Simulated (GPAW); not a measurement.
# Monolayer GaSe: bands and energy distribution curves

A single sheet of GaSe, cut from the crystal (space group P6₃/mmc), with relaxed atoms (a = 3.742 Å in the plane). On the left, the states along lines of the zone; on the right, cuts at fixed wave vector, each scaled to its own maximum. Calculated in GPAW with the PBEsol functional (a plane-wave cutoff of 420 eV and 12 × 12 × 1 k-points). Zero is the highest filled state on the path.

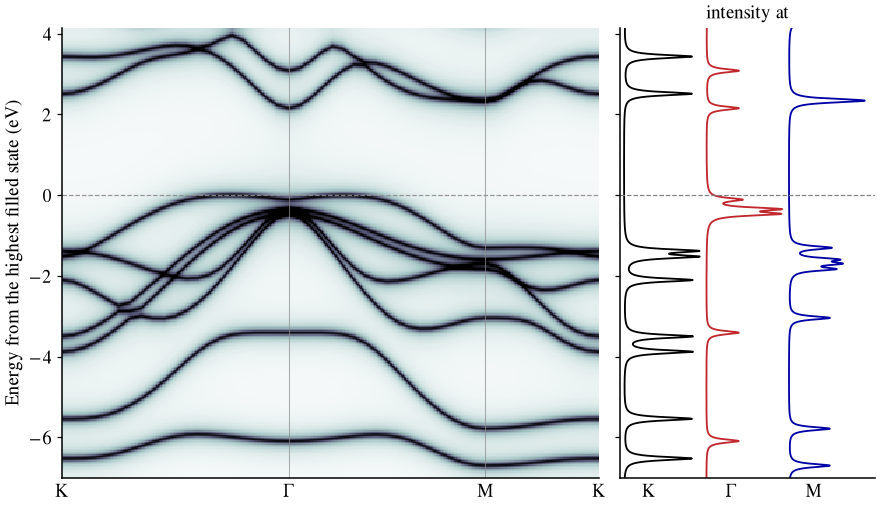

## Questions

1. At which energies does the curve at Γ peak, counting down from zero?
2. Is this a metal or does it have a gap?

## Answers

1. At −0.11 and −0.35 eV (and deeper ones).
2. The highest filled state on the path lies between Γ and K, about 25 % of the way from Γ, the lowest empty one at Γ: an indirect gap of 2.15 eV, with 2.26 eV for the smallest vertical step, at Γ. The two differ so little that spin–orbit coupling, another lattice constant or another functional could make the gap direct.

For this picture levels are drawn 100 meV wide (full width at half height), and joined by number between the computed points, so a crossing can look like a narrow gap; dark means much weight. Kohn–Sham levels stand in for the energies that photoemission would measure, and matrix elements, which fade or hide some bands in a real spectrum, are left out. Photoemission itself sees only the part below zero. Gaps from this functional are too small as a rule. Spin–orbit coupling is left out.

Measured cost: 41 s on 4 MPI ranks of Arm Neoverse V2, shared host (GPAW, SCF and bands, PBEsol, GaSe, 4 atoms, k-mesh 12×12×1, cutoff 420 eV).
